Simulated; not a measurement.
# LiFeP: one candidate structure, part 2 of 4

Where does LiFeP go from the start given, structure listed in a database for this formula (Cmcm, No. 63)?

DFT PBEsol, scalar-relativistic, plane waves, PAW.

### Step 3. A loose first relaxation

Input file input.yaml:

```yaml
crystal:
  lattice:
    - [1.843068, -5.674419, 0.0]
    - [1.843068, 5.674419, 0.0]
    - [0.0, 0.0, 3.753639]
  atoms:
    - { symbol: Li, position: [0.081227, 0.918773, 0.75] }
    - { symbol: Li, position: [0.918773, 0.081227, 0.25] }
    - { symbol: Fe, position: [0.751248, 0.248752, 0.75] }
    - { symbol: Fe, position: [0.248752, 0.751248, 0.25] }
    - { symbol: P, position: [0.355149, 0.644851, 0.75] }
    - { symbol: P, position: [0.644851, 0.355149, 0.25] }
basis:
  ecutwfc: 420
kpoints:
  mp_grid: { grid: [6, 6, 4] }
hamiltonian:
  xc: pbesol
scf:
  occupations: { method: gaussian, width: 0.1 }
  lower_state_search: "off"
output:
  forces: true
  stress: true
  eigenvalues: true
relax:
  adjacent_minimum: "off"
  f_tol: 0.04
  max_steps: 70
  cell: { stress_tol: 0.4 }
```

Started as:

```bash
$ dft run input.yaml --threads 1 --pin off --max-ram 2560MiB --backend cpu --events-out ev --progress --plain --runs-dir out
```

What it wrote:

```text
Warning: RAYON_NUM_THREADS=1 ignored (pool sized by the plan → 1); use --threads N
Engine: dft, aarch64-unknown-linux-gnu
Pseudopotentials: kind: paw
Pseudopotential: Li, paw, valence charge 3, recommended cutoff 420 eV (normal), Li.paw
Pseudopotential: Fe, paw, valence charge 16, recommended cutoff 420 eV (normal), Fe.paw
Pseudopotential: P, paw, valence charge 5, recommended cutoff 420 eV (normal), P.paw
Functional definition: PBEsol
  exchange = pbesol_x
  correlation = pbesol_c
Crystal: 6 atoms, lattice volume = 78.514 Å³
Basis set: ecut = 420 eV, 1521 PW (Γ), exchange–correlation on 80×80×54 points (8 copies of the dense FFT grid, shifted against one another)
Bands: 30, of which v1, the nominal top of the filled ones, is band 24 counted from 1 (23 counted from 0)
Symmetry: 8 space group operations
Space group: Cmcm (ITA 63), of the structure as read, at distance tolerance 4.3e-5 Å
k-points: 39 of 144
Non-local potential: Li, projectors of the file, l = 0: 3, l = 1: 2, l = 2: 1
Non-local potential: Fe, projectors of the file, l = 0: 3, l = 1: 2, l = 2: 3, l = 3: 1
Non-local potential: P, projectors of the file, l = 0: 2, l = 1: 2, l = 2: 2
PAW form: soft (Blöchl's): semilocal exchange-correlation on the pseudo side does not see the compensation charge
PAW frozen core: Fe, regenerated for the run's functional, and the local potential with it (the file was generated under x = pbe(κ = 0.804, μ = 0.2195149727645171), c = pbe(β = 0.06672455060314922))
PAW frozen core: P, regenerated for the run's functional, and the local potential with it (the file was generated under x = pbe(κ = 0.804, μ = 0.2195149727645171), c = pbe(β = 0.06672455060314922))
PAW one-centre angular grid: Li, 110 points (default); XC on 64 Gauss nodes
PAW one-centre angular grid: Fe, 590 points (default); XC on 64 Gauss nodes
PAW one-centre angular grid: P, 110 points (default); XC on 64 Gauss nodes
Initial density: superposition of atomic densities (neutral atoms: chi_scale 0, normalization atom), corrected by the library's trained network
Initial wavefunctions: pseudopotential atomic-orbital guess
Functional: x = pbesol(κ = 0.804, μ = 0.12345679012345678), c = pbesol(β = 0.046)
SCF iter   1: F=—  HF=-10787.547783 eV  |F-HF|=—  |Δ(HF+E_count)|=         —  Δρ=9.03e-3  dr2=3.59e-2  ethr=1.77e-3  ⟨swp⟩=6.2  Hψ=5072  notcnv=0
preconditioner: auto → Kerker (q_TF=auto, 2.513 Å⁻¹)  [metal: Δε(μ)=0.036 eV  Ē_g=6.212 eV  σ=0.100 eV  W_gap=0.20  n_scr=26 (ndim 8)  ℏωp=22.2 eV  f_vac=0.000  D(μ)=2.77/eV (n_scr^D=26)]
SCF iter   2: F=—  HF=-10787.541583 eV  |F-HF|=—  |Δ(HF+E_count)|=   6.20e-3  Δρ=2.90e-3  dr2=3.86e-3  ethr=7.47e-5  ⟨swp⟩=2.6  Hψ=2063  notcnv=0  defer=9
SCF iter   3: F=—  HF=-10787.540711 eV  |F-HF|=—  |Δ(HF+E_count)|=   8.72e-4  Δρ=8.01e-4  dr2=8.19e-4  ethr=8.05e-6  ⟨swp⟩=2.2  Hψ=1705  notcnv=0  defer=9
SCF iter   4: F=—  HF=-10787.540584 eV  |F-HF|=—  |Δ(HF+E_count)|=   1.27e-4  Δρ=3.19e-4  dr2=1.81e-4  ethr=1.71e-6  ⟨swp⟩=2.2  Hψ=1678  notcnv=0  defer=9
SCF iter   5: F=—  HF=-10787.540560 eV  |F-HF|=—  |Δ(HF+E_count)|=   2.40e-5  Δρ=1.20e-4  dr2=1.01e-5  ethr=3.77e-7  ⟨swp⟩=1.6  Hψ=1344  notcnv=0  defer=9
SCF iter   6: F=—  HF=-10787.540558 eV  |F-HF|=—  |Δ(HF+E_count)|=   1.66e-6  Δρ=6.53e-5  dr2=3.03e-6  ethr=2.11e-8  ⟨swp⟩=2.3  Hψ=1935  notcnv=0  defer=9
SCF iter   7: F=—  HF=-10787.540558 eV  |F-HF|=—  |Δ(HF+E_count)|=   4.98e-7  Δρ=2.27e-5  dr2=2.03e-7  ethr=6.31e-9  ⟨swp⟩=2.4  Hψ=1620  notcnv=0  defer=9
SCF iter   8: F=-10787.540558 eV  HF=-10787.540558 eV  |F-HF|=2.59e-8  |Δ(HF+E_count)|=   5.31e-8  Δρ=7.83e-6  dr2=5.52e-8  ethr=2.08e-10  ⟨swp⟩=8.6  Hψ=5308  notcnv=0
SCF 1 converged in 8 iterations: F = -10787.540558 eV  dr2 = 5.52e-8
relax step   1: F+E_penalty+E_count = -10787.54055791 eV  Δ(F+E_penalty+E_count) = +0.000e0 eV  max|allowed force component| = 3.258e-1 eV/Å  Δτ_max = 0.0000 Å  P = -4.019 GPa  Ω = 78.514 Å³  (8 SCF iters, dr2 threshold 1.00e-7 eV, accepted)
Crystal: 6 atoms, lattice volume = 76.846 Å³
Basis set: ecut = 420 eV, 1481 PW (Γ), exchange–correlation on 80×80×54 points (8 copies of the dense FFT grid, shifted against one another)
Initial density: handed on by an earlier stage of this run
Initial wavefunctions: those handed on with the density
iter 1 solved again at ethr=2.44e-5 eV; its pass at ethr=3.10e-3 eV (dr2=1.17e-2 eV) is discarded
SCF iter   1: F=—  HF=-10787.576376 eV  |F-HF|=—  |Δ(HF+E_count)|=         —  Δρ=2.10e-3  dr2=1.18e-2  ethr=2.44e-5  ⟨swp⟩=1.1  Hψ=6367  notcnv=0
preconditioner: auto → Kerker (q_TF=auto, 2.522 Å⁻¹)  [metal: Δε(μ)=0.021 eV  Ē_g=6.324 eV  σ=0.100 eV  W_gap=0.12  n_scr=26 (ndim 8)  ℏωp=22.4 eV  f_vac=0.000  D(μ)=2.60/eV (n_scr^D=18)]
SCF iter   2: F=—  HF=-10787.574715 eV  |F-HF|=—  |Δ(HF+E_count)|=   1.66e-3  Δρ=1.26e-3  dr2=6.37e-3  ethr=2.44e-5  ⟨swp⟩=1.0  Hψ=1171  notcnv=0
SCF iter   3: F=—  HF=-10787.573261 eV  |F-HF|=—  |Δ(HF+E_count)|=   1.45e-3  Δρ=4.02e-4  dr2=3.45e-4  ethr=1.33e-5  ⟨swp⟩=2.0  Hψ=1466  notcnv=0
SCF iter   4: F=—  HF=-10787.573172 eV  |F-HF|=—  |Δ(HF+E_count)|=   8.94e-5  Δρ=2.03e-4  dr2=6.93e-5  ethr=7.19e-7  ⟨swp⟩=2.0  Hψ=1633  notcnv=0
SCF iter   5: F=—  HF=-10787.573161 eV  |F-HF|=—  |Δ(HF+E_count)|=   1.12e-5  Δρ=1.03e-4  dr2=7.13e-6  ethr=1.44e-7  ⟨swp⟩=2.3  Hψ=1600  notcnv=0
SCF iter   6: F=-10787.573160 eV  HF=-10787.573160 eV  |F-HF|=5.16e-8  |Δ(HF+E_count)|=   6.04e-7  Δρ=1.69e-5  dr2=3.18e-7  ethr=1.25e-9  ⟨swp⟩=5.7  Hψ=5696  notcnv=0
SCF 2 converged in 6 iterations: F = -10787.573160 eV  dr2 = 3.18e-7
relax step   2: F+E_penalty+E_count = -10787.57315986 eV  Δ(F+E_penalty+E_count) = -3.260e-2 eV  max|allowed force component| = 1.814e-1 eV/Å  Δτ_max = 0.0225 Å  P = -1.371 GPa  Ω = 76.846 Å³  energy of the carried Pulay correction = +5.602e-4 eV  (6 SCF iters, dr2 threshold 6.00e-7 eV, accepted)
Crystal: 6 atoms, lattice volume = 76.613 Å³
Basis set: ecut = 420 eV, 1493 PW (Γ), exchange–correlation on 80×80×54 points (8 copies of the dense FFT grid, shifted against one another)
iter 1 solved again at ethr=2.23e-6 eV; its pass at ethr=3.10e-3 eV (dr2=1.07e-3 eV) is discarded
SCF iter   1: F=—  HF=-10787.580240 eV  |F-HF|=—  |Δ(HF+E_count)|=         —  Δρ=1.32e-3  dr2=1.14e-3  ethr=2.23e-6  ⟨swp⟩=2.1  Hψ=6721  notcnv=0
preconditioner: auto → Kerker (q_TF=auto, 2.524 Å⁻¹)  [metal: Δε(μ)=0.044 eV  Ē_g=6.361 eV  σ=0.100 eV  W_gap=0.24  n_scr=26 (ndim 8)  ℏωp=22.4 eV  f_vac=0.000  D(μ)=2.49/eV (n_scr^D=18)]
SCF iter   2: F=—  HF=-10787.580031 eV  |F-HF|=—  |Δ(HF+E_count)|=   2.09e-4  Δρ=6.24e-4  dr2=4.25e-4  ethr=2.23e-6  ⟨swp⟩=1.0  Hψ=1170  notcnv=0
SCF iter   3: F=—  HF=-10787.579924 eV  |F-HF|=—  |Δ(HF+E_count)|=   1.07e-4  Δρ=1.65e-4  dr2=6.42e-5  ethr=8.86e-7  ⟨swp⟩=2.3  Hψ=1612  notcnv=0
SCF iter   4: F=—  HF=-10787.579907 eV  |F-HF|=—  |Δ(HF+E_count)|=   1.71e-5  Δρ=9.16e-5  dr2=1.17e-5  ethr=1.34e-7  ⟨swp⟩=2.2  Hψ=1678  notcnv=0
SCF iter   5: F=—  HF=-10787.579905 eV  |F-HF|=—  |Δ(HF+E_count)|=   1.53e-6  Δρ=3.76e-5  dr2=1.16e-6  ethr=2.44e-8  ⟨swp⟩=2.0  Hψ=1350  notcnv=0
SCF iter   6: F=-10787.579905 eV  HF=-10787.579905 eV  |F-HF|=1.37e-7  |Δ(HF+E_count)|=   1.67e-7  Δρ=1.94e-5  dr2=2.05e-7  ethr=1.25e-9  ⟨swp⟩=6.4  Hψ=5151  notcnv=0
SCF 3 converged in 6 iterations: F = -10787.579905 eV  dr2 = 2.05e-7
relax step   3: F+E_penalty+E_count = -10787.57990488 eV  Δ(F+E_penalty+E_count) = -6.745e-3 eV  max|allowed force component| = 5.851e-2 eV/Å  Δτ_max = 0.0128 Å  P = +0.231 GPa  Ω = 76.613 Å³  energy of the carried Pulay correction = +6.396e-4 eV  (6 SCF iters, dr2 threshold 6.00e-7 eV, accepted)
Crystal: 6 atoms, lattice volume = 77.035 Å³
iter 1 solved again at ethr=1.40e-6 eV; its pass at ethr=3.10e-3 eV (dr2=6.70e-4 eV) is discarded
SCF iter   1: F=—  HF=-10787.580879 eV  |F-HF|=—  |Δ(HF+E_count)|=         —  Δρ=9.26e-4  dr2=5.01e-4  ethr=1.40e-6  ⟨swp⟩=2.9  Hψ=5849  notcnv=0
preconditioner: auto → Kerker (q_TF=auto, 2.521 Å⁻¹)  [metal: Δε(μ)=0.026 eV  Ē_g=6.345 eV  σ=0.100 eV  W_gap=0.14  n_scr=26 (ndim 8)  ℏωp=22.4 eV  f_vac=0.000  D(μ)=2.43/eV (n_scr^D=18)]
SCF iter   2: F=—  HF=-10787.580794 eV  |F-HF|=—  |Δ(HF+E_count)|=   8.48e-5  Δρ=4.40e-4  dr2=1.52e-4  ethr=1.04e-6  ⟨swp⟩=1.1  Hψ=1173  notcnv=0
SCF iter   3: F=—  HF=-10787.580755 eV  |F-HF|=—  |Δ(HF+E_count)|=   3.86e-5  Δρ=1.19e-4  dr2=1.85e-5  ethr=3.17e-7  ⟨swp⟩=2.4  Hψ=1650  notcnv=0
SCF iter   4: F=—  HF=-10787.580751 eV  |F-HF|=—  |Δ(HF+E_count)|=   4.32e-6  Δρ=4.63e-5  dr2=2.64e-6  ethr=3.85e-8  ⟨swp⟩=2.3  Hψ=1636  notcnv=0
SCF iter   5: F=—  HF=-10787.580750 eV  |F-HF|=—  |Δ(HF+E_count)|=   4.21e-7  Δρ=1.95e-5  dr2=4.32e-7  ethr=5.50e-9  ⟨swp⟩=2.4  Hψ=1730  notcnv=0
SCF iter   6: F=-10787.580750 eV  HF=-10787.580750 eV  |F-HF|=3.90e-8  |Δ(HF+E_count)|=   3.31e-8  Δρ=9.56e-6  dr2=6.78e-8  ethr=4.46e-10  ⟨swp⟩=5.4  Hψ=4708  notcnv=0
SCF 4 converged in 6 iterations: F = -10787.580750 eV  dr2 = 6.78e-8
relax step   4: F+E_penalty+E_count = -10787.58075041 eV  Δ(F+E_penalty+E_count) = -8.455e-4 eV  max|allowed force component| = 3.609e-2 eV/Å  Δτ_max = 0.0083 Å  P = +0.236 GPa  Ω = 77.035 Å³  energy of the carried Pulay correction = +4.962e-4 eV  (6 SCF iters, dr2 threshold 2.14e-7 eV, accepted)
Basis set: ecut = 420 eV, 1493 PW (Γ), exchange–correlation on 90×90×50 points (8 copies of the dense FFT grid, shifted against one another)
Initial wavefunctions: pseudopotential atomic-orbital guess (no wavefunctions were taken with the density)
iter 1 solved again at ethr=2.09e-7 eV; its pass at ethr=3.10e-3 eV (dr2=1.00e-4 eV) is discarded
SCF iter   1: F=—  HF=-10787.580157 eV  |F-HF|=—  |Δ(HF+E_count)|=         —  Δρ=3.31e-4  dr2=2.26e-6  ethr=2.09e-7  ⟨swp⟩=3.0  Hψ=8119  notcnv=0
preconditioner: auto → Kerker (q_TF=auto, 2.521 Å⁻¹)  [metal: Δε(μ)=0.024 eV  Ē_g=6.345 eV  σ=0.100 eV  W_gap=0.14  n_scr=26 (ndim 8)  ℏωp=22.4 eV  f_vac=0.000  D(μ)=2.44/eV (n_scr^D=18)]
SCF iter   2: F=—  HF=-10787.580325 eV  |F-HF|=—  |Δ(HF+E_count)|=   1.69e-4  Δρ=1.68e-4  dr2=5.92e-7  ethr=4.70e-9  ⟨swp⟩=2.1  Hψ=1482  notcnv=0
SCF iter   3: F=—  HF=-10787.580379 eV  |F-HF|=—  |Δ(HF+E_count)|=   5.32e-5  Δρ=4.41e-6  dr2=1.99e-8  ethr=1.23e-9  ⟨swp⟩=2.2  Hψ=1615  notcnv=0
SCF iter   4: F=—  HF=-10787.580379 eV  |F-HF|=—  |Δ(HF+E_count)|=   2.14e-9  Δρ=1.95e-6  dr2=6.15e-9  ethr=4.15e-11  ⟨swp⟩=1.5  Hψ=1233  notcnv=0
iter 5 did not close the SCF: its close was put off for the readings that it lacked (scf_convergence_deferred on its scf_iter line)
SCF iter   5: F=-10787.580379 eV  HF=-10787.580379 eV  |F-HF|=6.62e-10  |Δ(HF+E_count)|=   1.04e-9  Δρ=8.48e-7  dr2=1.49e-9  ethr=1.28e-11  ⟨swp⟩=1.1  Hψ=1174  notcnv=0
SCF iter   6: F=-10787.580379 eV  HF=-10787.580379 eV  |F-HF|=4.00e-11  |Δ(HF+E_count)|=  1.64e-10  Δρ=2.23e-7  dr2=8.52e-11  ethr=3.10e-12  ⟨swp⟩=3.8  Hψ=4454  notcnv=0
SCF 5 converged in 6 iterations: F = -10787.580379 eV  dr2 = 8.52e-11
relax step   5: F+E_penalty+E_count = -10787.58037853 eV  Δ(F+E_penalty+E_count) = +3.719e-4 eV  max|allowed force component| = 3.612e-2 eV/Å  Δτ_max = 0.0000 Å  P = +0.234 GPa  Ω = 77.035 Å³  stress off target by 3.34e-1 GPa  SCF on the basis re-selected at this cell (its energy is not comparable with the rows above)  (6 SCF iters)
basis re-selected at this cell: Δ(F+E_penalty+E_count) = +3.719e-4 eV, ΔP = -0.002 GPa vs the last step (what re-selecting the basis moved, of the pressure what is left beyond the Pulay correction that the steps carried, after the strain that the cell walked since its last selection, with what the two solves' SCF thresholds leave and, on support functions, any second-order correction that the steps lacked; it is no measure of the basis error at this ecutwfc). The dense FFT grid was sized anew with the basis: this SCF ran on 45×45×25 points, the steps before it on 40×40×27, so part of this shift can come from that change (see relax.cell in the input reference). This SCF's stress stands 3.34e-1 GPa from its target on what of the cell is left free (relax.cell.stress_tol is 4.00e-1 GPa) and its largest allowed force component is 3.61e-2 eV/Å (relax.f_tol is 4.00e-2 eV/Å): within both
SCF converged after 6 iterations
Free energy (F): -10787.580379 eV
Harris-Foulkes:  -10787.580379 eV  (|F-HF|=4.00e-11)
Internal energy: -10787.568189 eV  (E = F + TS)
E sigma→0 (E₀):  -10787.574284 eV
Entropy (-TS):   -0.012190 eV (-2.032 meV/atom)
Fermi energy:    10.260699 eV
--- Per-component energies (eV) ---
  E_band       = -773.143707
  E_kinetic    = 910.382693
  E_local      = -8226.207976  (includes V_loc(G=0)·N_el)
  E_nonlocal   = 432.265012
  E_hartree    = 3601.474659
  E_xc         = -385.308531
  E_vxc        = -462.175288  (∫ρ·V_xc dr)
  E_paw        = -3814.898440  (= ΣΔE_a)
  E_vpaw       = -630.358186  (= ΣTr[D̂ρ^β])
  E_aug_tail   = 0.001430  (compensation charges beyond the density's cutoff)
  E_ewald      = -3305.727630
  E_core_change = 0.450595  (= ΣΔE_core)
  E_smearing   = -0.012190  (= −TS)
  E_closure    = 0.000000  (closes the sum)
  Σ components = -10787.580379   (vs F -10787.580379, Δ=0.00e0)
--- Forces (eV/Å), atoms counted from 1 ---
  atom   1  Li     0.00000000     0.00452334     0.00000000
  atom   2  Li     0.00000000    -0.00452334     0.00000000
  atom   3  Fe     0.00000000     0.03611761     0.00000000
  atom   4  Fe     0.00000000    -0.03611761     0.00000000
  atom   5  P      0.00000000    -0.02119498     0.00000000
  atom   6  P      0.00000000     0.02119498     0.00000000
  max |Σ_I F_I| component: 0.00e0 eV/Å
--- Stress (GPa, compression-positive) ---
        0.265020       0.000000       0.000000
        0.000000       0.333664       0.000000
        0.000000       0.000000       0.103608
  P = ⅓ Tr σ = 0.2341 GPa (2.341 kbar)
--- Band table (eV; the first three rows and the last of 39) ---
  k-point 0: bands = ["-76.0186", "-75.9791", "-42.4173", "-42.3891", "-42.2485", "-42.2134", "-42.1384", "-42.0960", "-35.4174", "-35.3901", "-2.3772", "-0.2623", "4.4760", "5.5352", "6.1588", "6.2592", "7.2937", "7.2941", "7.5196", "9.4140", "9.5578", "10.3016", "10.3619", "10.5401", "11.3023", "12.9871", "13.0242", "13.8429", "13.8992", "15.3254"]
  k-point 1: bands = ["-76.0128", "-75.9849", "-42.3926", "-42.3653", "-42.2733", "-42.2411", "-42.1321", "-42.1021", "-35.4130", "-35.3937", "-1.8995", "-0.2859", "4.9356", "5.6560", "5.8075", "6.3299", "6.3418", "7.2959", "7.6572", "9.1918", "9.7045", "9.8529", "9.8609", "9.9426", "11.8770", "11.9737", "12.1997", "13.1801", "14.2262", "15.3608"]
  k-point 2: bands = ["-75.9988", "-75.9988", "-42.3331", "-42.3331", "-42.3052", "-42.3052", "-42.1169", "-42.1169", "-35.4029", "-35.4029", "-0.8540", "-0.8540", "5.0632", "5.0632", "6.1451", "6.1451", "6.7949", "6.7949", "8.6553", "8.6553", "8.9892", "8.9892", "9.7821", "9.7821", "11.2022", "11.2022", "12.8977", "12.8977", "14.8965", "14.8965"]
  k-point 38: bands = ["-75.9988", "-75.9988", "-42.3331", "-42.3331", "-42.3052", "-42.3052", "-42.1169", "-42.1169", "-35.4029", "-35.4029", "-0.8283", "-0.8283", "4.5639", "4.5639", "6.7940", "6.7940", "6.7987", "6.7987", "8.6705", "8.6705", "9.0026", "9.0026", "9.2885", "9.2885", "12.6422", "12.6422", "12.6639", "12.6639", "13.9962", "13.9962"]
--- Relaxed structure (4 steps of the walk, 4 accepted, 1 SCFs on fresh bases) ---
  F+E_penalty+E_count = -10787.58037853 eV   max|allowed force component| = 3.612e-2 eV/Å   (the final SCF, on the basis selected at the relaxed cell)
  cell:  # Å, volume = 77.0349 Å³
    - [1.814772189959831, -5.753002952267163, 0.0]
    - [1.814772189959831, 5.753002952267163, 0.0]
    - [0.0, 0.0, 3.68927418826127]
  atoms:
    - { symbol: Li, position: [0.08443764493455252, 0.9155623550654475, 0.75] }
    - { symbol: Li, position: [0.9155623550654475, 0.08443764493455252, 0.24999999999999997] }
    - { symbol: Fe, position: [0.7507673629935402, 0.24923263700646003, 0.75] }
    - { symbol: Fe, position: [0.24923263700646003, 0.7507673629935402, 0.24999999999999997] }
    - { symbol: P, position: [0.3540495436298142, 0.645950456370186, 0.75] }
    - { symbol: P, position: [0.645950456370186, 0.3540495436298142, 0.24999999999999997] }
```

It took 31 s on 1 thread of Arm Neoverse V1, shared host; peak memory 0.41 GiB.

Relaxation path:

```csv
step,energy from step 1 (eV/cell),largest force component (eV/Å),pressure (GPa),volume (Å³)
1,0.0000,0.3258,-4.02,78.51
2,-0.0326,0.1814,-1.37,76.85
3,-0.0393,0.0585,0.23,76.61
4,-0.0402,0.0361,0.24,77.03
5,-0.0398,0.0361,0.23,77.03
```

Step 1 is the start. Step 5 repeats the geometry before it on a plane-wave basis chosen anew for that cell, so its energy need not be comparable with the rows above.

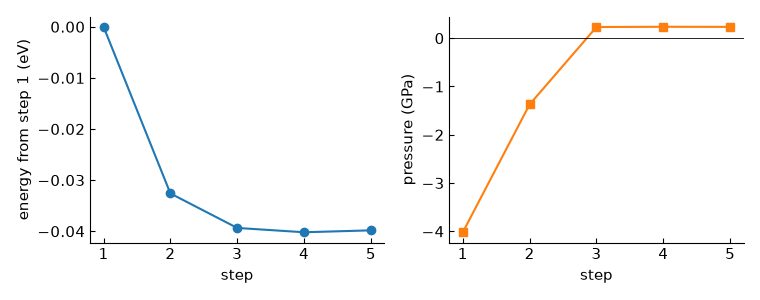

Energy and pressure along the relaxation.

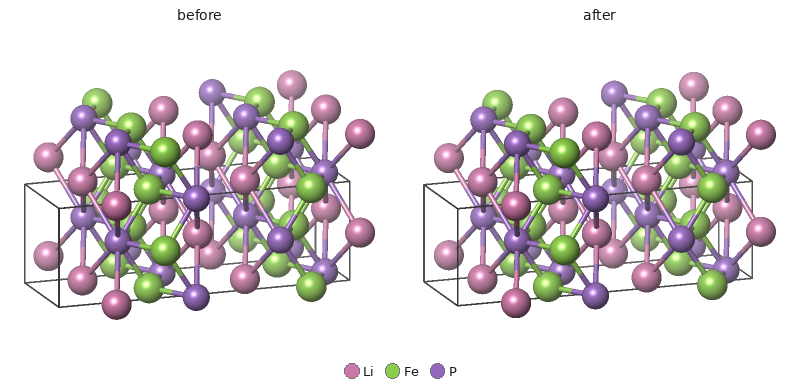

Before and after, at one scale. The change is too small to see at this scale.

Lengths and angles in the start's conventional setting:

|  | before | after | change |
| --- | --- | --- | --- |
| a (Å) | 3.686 | 3.630 | -1.5 % |
| b (Å) | 11.349 | 11.506 | +1.4 % |
| c (Å) | 3.754 | 3.689 | -1.7 % |
| volume (Å³/atom) | 13.09 | 12.84 | -1.9 % |
| shortest distance (Å) | 2.188 | 2.169 | -0.9 % |
| space group (0.01 Å) | Cmcm | Cmcm | same |

Forces and stress were held to the start's 8 operations: a distortion of lower symmetry was not tested.

(Continued in part 3 of 4.)
